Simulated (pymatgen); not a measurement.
# Two forms of MgZn₂ told apart by their powder lines

MgZn₂ is shown here in two structures: trigonal R32 with a = 4.874 Å and c = 15.254 Å, and hexagonal P6₃/mmc with a = 2.987 Å and c = 13.526 Å; both cells were computed by DFT. Both patterns are computed, not measured: kinematic X-ray intensities for X-rays of 0.7293 Å from 1° to 25°, with the atoms at rest and neutral spherical atoms. Lines under 1 % of the strongest are left out.

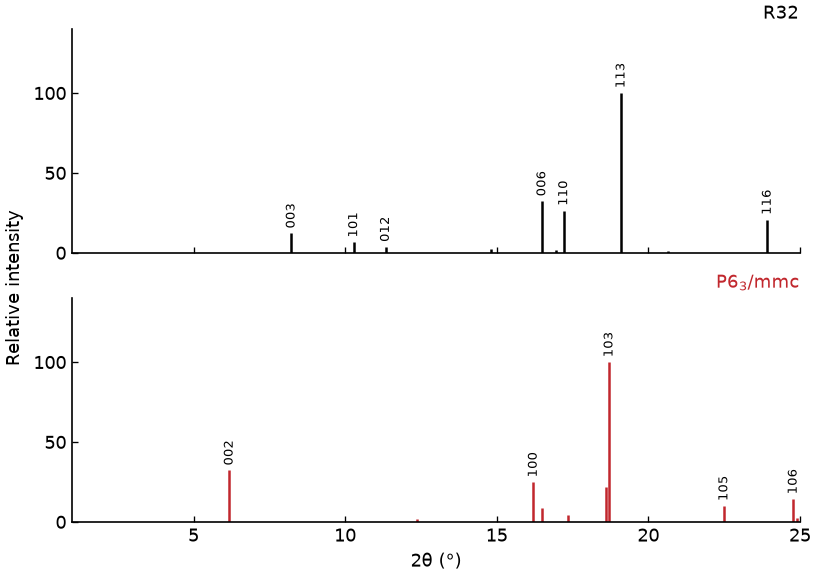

A line at 6.18° (32 %) points to P6₃/mmc: R32 has none within 0.6° of it. Both take about 17.4 Å³ an atom, so the density would hardly tell them apart. The simulation doesn't tell which of the two is stable.

Measured cost of the runs behind these results (pymatgen, X-ray powder pattern, MgZn2): 2 runs, 1.3 s each, on 1 thread of Arm Neoverse V2, shared host.
